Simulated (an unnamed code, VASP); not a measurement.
**SnO2 (Cassiterite) in two plane-wave programs**

Aim: how closely do two programs agree when they are given the same cell, functional and k mesh?

Main program and level: unnamed code; plane waves, with VASP 6.6.1 beside it; single point at r2SCAN.

### 1. The starting structure

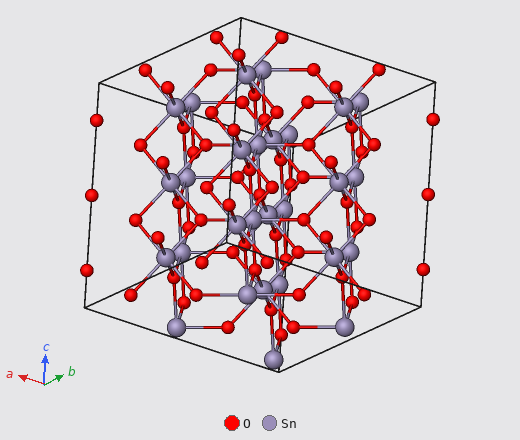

The starting structure, seen from a free direction (oxygen red, tin purple). Bonds to atoms that aren't drawn are left out. Some periodic images of atoms are drawn too.

The cell holds 72 atoms: 48 O and 24 Sn. Its edges and angles: a = 9.476 Å, b = 9.476 Å, c = 9.559 Å, α = 90.0°, β = 90.0°, γ = 90.0°. It derives from SnO2 (Cassiterite), repeated 2×2×3. Nearest the centre at fractional (0.153, 0.153, 0.000): O1 at 0.00 Å, Sn2 at 2.05 Å, Sn16 at 2.06 Å, Sn14 at 2.06 Å, O49 at 2.60 Å, O40 at 2.90 Å, O39 at 2.90 Å, O42 at 2.90 Å.

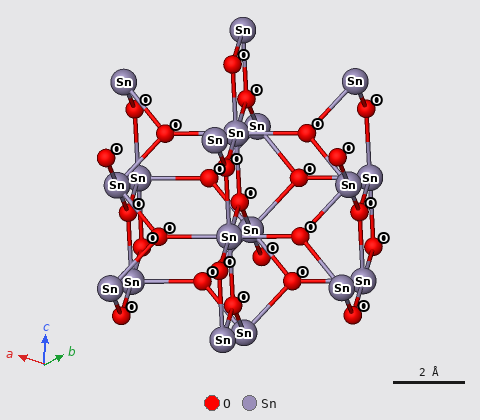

The atoms within 5 Å of the centre.

### 2. VASP: single point, r2SCAN

A single point gives forces, pressure and levels at one fixed geometry, so differences don't come from the geometry; what else differs is listed under the comparison.

Lines of VASP's logs that name or quote its potential files are left out.

Contents of INCAR:

```
SYSTEM = SnO2
PREC = Accurate
ENCUT = 400
EDIFF = 1E-05
NELM = 100
ISMEAR = 0
SIGMA = 0.05
LREAL = Auto
ALGO = Normal
METAGGA = R2SCAN
LASPH = .TRUE.
LWAVE = .FALSE.
LCHARG = .FALSE.
NCORE = 8
ICORELEVEL = 1
```

Contents of POSCAR:

```
SnO2
1.0
    9.4760000000      0.0000000000      0.0000000000
    0.0000000000      9.4760000000      0.0000000000
    0.0000000000      0.0000000000      9.5595000000
O Sn O
1 24 47
Direct
    0.1529580758      0.1529580758      0.0000000000
    0.0000000000      0.0000000000      0.0000000000
    0.0000000000      0.0000000000      0.3333333333
    0.0000000000      0.0000000000      0.6666666667
    0.0000000000      0.5000000000      0.0000000000
    0.0000000000      0.5000000000      0.3333333333
    0.0000000000      0.5000000000      0.6666666667
    0.5000000000      0.0000000000      0.0000000000
    0.5000000000      0.0000000000      0.3333333333
    0.5000000000      0.0000000000      0.6666666667
    0.5000000000      0.5000000000      0.0000000000
    0.5000000000      0.5000000000      0.3333333333
    0.5000000000      0.5000000000      0.6666666667
    0.2500000000      0.2500000000      0.1666666667
    0.2500000000      0.2500000000      0.5000000000
    0.2500000000      0.2500000000      0.8333333333
    0.2500000000      0.7500000000      0.1666666667
    0.2500000000      0.7500000000      0.5000000000
    0.2500000000      0.7500000000      0.8333333333
    0.7500000000      0.2500000000      0.1666666667
    0.7500000000      0.2500000000      0.5000000000
    0.7500000000      0.2500000000      0.8333333333
    0.7500000000      0.7500000000      0.1666666667
    0.7500000000      0.7500000000      0.5000000000
    0.7500000000      0.7500000000      0.8333333333
    0.1529580758      0.1529580758      0.3333333333
    0.1529580758      0.1529580758      0.6666666667
    0.1529580758      0.6529580758      0.0000000000
    0.1529580758      0.6529580758      0.3333333333
    0.1529580758      0.6529580758      0.6666666667
    0.6529580758      0.1529580758      0.0000000000
    0.6529580758      0.1529580758      0.3333333333
    0.6529580758      0.1529580758      0.6666666667
    0.6529580758      0.6529580758      0.0000000000
    0.6529580758      0.6529580758      0.3333333333
    0.6529580758      0.6529580758      0.6666666667
    0.0970419242      0.4029580758      0.1666666667
    0.0970419242      0.4029580758      0.5000000000
    0.0970419242      0.4029580758      0.8333333333
    0.0970419242      0.9029580758      0.1666666667
    0.0970419242      0.9029580758      0.5000000000
    0.0970419242      0.9029580758      0.8333333333
    0.5970419242      0.4029580758      0.1666666667
    0.5970419242      0.4029580758      0.5000000000
    0.5970419242      0.4029580758      0.8333333333
    0.5970419242      0.9029580758      0.1666666667
    0.5970419242      0.9029580758      0.5000000000
    0.5970419242      0.9029580758      0.8333333333
    0.3470419242      0.3470419242      0.0000000000
    0.3470419242      0.3470419242      0.3333333333
    0.3470419242      0.3470419242      0.6666666667
    0.3470419242      0.8470419242      0.0000000000
    0.3470419242      0.8470419242      0.3333333333
    0.3470419242      0.8470419242      0.6666666667
    0.8470419242      0.3470419242      0.0000000000
    0.8470419242      0.3470419242      0.3333333333
    0.8470419242      0.3470419242      0.6666666667
    0.8470419242      0.8470419242      0.0000000000
    0.8470419242      0.8470419242      0.3333333333
    0.8470419242      0.8470419242      0.6666666667
    0.4029580758      0.0970419242      0.1666666667
    0.4029580758      0.0970419242      0.5000000000
    0.4029580758      0.0970419242      0.8333333333
    0.4029580758      0.5970419242      0.1666666667
    0.4029580758      0.5970419242      0.5000000000
    0.4029580758      0.5970419242      0.8333333333
    0.9029580758      0.0970419242      0.1666666667
    0.9029580758      0.0970419242      0.5000000000
    0.9029580758      0.0970419242      0.8333333333
    0.9029580758      0.5970419242      0.1666666667
    0.9029580758      0.5970419242      0.5000000000
    0.9029580758      0.5970419242      0.8333333333
```

Contents of KPOINTS:

```
Automatic mesh
0
Gamma
2 2 2
0 0 0
```

Potentials, in the order of the species: O, Sn_d and O (PBE family, release 64).

On the command line:

```bash
$ mpirun -np 8 vasp_std
```

Numbers of over 12 decimals in the logs are rounded to 6 here.

Log:

```text
[banner, memory and clock lines left out]
running    8 mpi-ranks, on    1 nodes
[...]
|                                                                             |
|           W    W    AA    RRRRR   N    N  II  N    N   GGGG   !!!           |
|           W    W   A  A   R    R  NN   N  II  NN   N  G    G  !!!           |
|           W    W  A    A  R    R  N N  N  II  N N  N  G       !!!           |
|           W WW W  AAAAAA  RRRRR   N  N N  II  N  N N  G  GGG   !            |
|           WW  WW  A    A  R   R   N   NN  II  N   NN  G    G                |
|           W    W  A    A  R    R  N    N  II  N    N   GGGG   !!!           |
|                                                                             |
|     For optimal performance we recommend to set                             |
|       NCORE = 2 up to number-of-cores-per-socket                            |
|     NCORE specifies how many cores store one orbital (NPAR=cpu/NCORE).      |
|     This setting can greatly improve the performance of VASP for DFT.       |
[...]
|               ----> ADVICE to this user running VASP <----                  |
|                                                                             |
|     You enforced a specific xc type in the INCAR file but a different       |
|     [... a line on the potential file left out ...]
|     I HOPE YOU KNOW WHAT YOU ARE DOING!                                     |
|                                                                             |

 LDA part: xc-table for (None), standard interpolation
 POSCAR, INCAR and KPOINTS ok, starting setup
[...]
entering main loop
       N       E                     dE             d eps       ncg     rms          rms(c)
DAV:   1     0.116174844336E+05    0.11617E+05   -0.20498E+05  4488   0.234E+03
DAV:   2     0.172116983441E+04   -0.98963E+04   -0.94553E+04  4488   0.715E+02
DAV:   3    -0.930868218253E+03   -0.26520E+04   -0.25219E+04  4796   0.311E+02
DAV:   4    -0.122772064520E+04   -0.29685E+03   -0.29003E+03  5304   0.113E+02
[...]
DAV:  14    -0.101645943491E+04   -0.21239E-04   -0.49546E-04  5664   0.534E-02    0.204E-02
DAV:  15    -0.101645945233E+04   -0.17419E-04   -0.31487E-05  3552   0.179E-02    0.180E-02
DAV:  16    -0.101645945181E+04    0.52077E-06   -0.44358E-06  2544   0.790E-03
   1 F= -.10164595E+04 E0= -.10164595E+04  d E =-.213097E-10
```

From OUTCAR (step 2):

```text
  Total       -8.4991561     -8.4991561      0.4385796      0.0001326      0.0000000      0.0000000
  in kB      -15.8635764    -15.8635764      0.8186038      0.0002474      0.0000000      0.0000000
  external PRESSURE =     -10.3028497 kB  Pullay stress =       0.0000000 kB

 POSITION                                       TOTAL-FORCE (eV/Angst)
 -----------------------------------------------------------------------------------
      1.44943      1.44943      0.00000        -0.062093     -0.062093     -0.000000
      0.00000      0.00000      0.00000        -0.000008     -0.000008     -0.000000
      0.00000      0.00000      3.18650        -0.000014     -0.000014     -0.001586
      0.00000      0.00000      6.37300        -0.000014     -0.000014      0.001586
      0.00000      4.73800      0.00000        -0.000000     -0.000025     -0.000000
      0.00000      4.73800      3.18650        -0.000006     -0.000013     -0.001518
      0.00000      4.73800      6.37300        -0.000006     -0.000013      0.001518
      4.73800      0.00000      0.00000        -0.000025     -0.000000     -0.000000
      4.73800      0.00000      3.18650        -0.000013     -0.000006     -0.001518
      4.73800      0.00000      6.37300        -0.000013     -0.000006      0.001518
      4.73800      4.73800      0.00000        -0.000055     -0.000055     -0.000000
      4.73800      4.73800      3.18650        -0.000013     -0.000013     -0.001550
      4.73800      4.73800      6.37300        -0.000013     -0.000013      0.001550
      2.36900      2.36900      1.59325         0.000006      0.000006      0.001507
[...]
-----------------------------------------------------------------------------------
    total drift:                                0.000044      0.000044      0.000000

  FREE ENERGIE OF THE ION-ELECTRON SYSTEM (eV)
  ---------------------------------------------------
  free  energy   TOTEN  =     -1016.4594518123 eV

  energy  without entropy=    -1016.4594518123  energy(sigma->0) =    -1016.45945181

[... 1 further part left out ...]
```

The run ends at a pressure of -1.03 GPa, with forces up to 0.089 eV/Å.

[end of part 1 of 2]

[Lines on the potential files, build, host, timing and source positions are cut from VASP's logs without a mark.]

[Logs are printed without paths, hosts, clocks, repeated set-up lines and the standing remarks that a program may print on its own settings, such as how far it seeks lower states.]

[Hosts, paths, dates, database ids (printed as entryN), source tags and the programs' standing remarks are cut or masked in the printed files.]
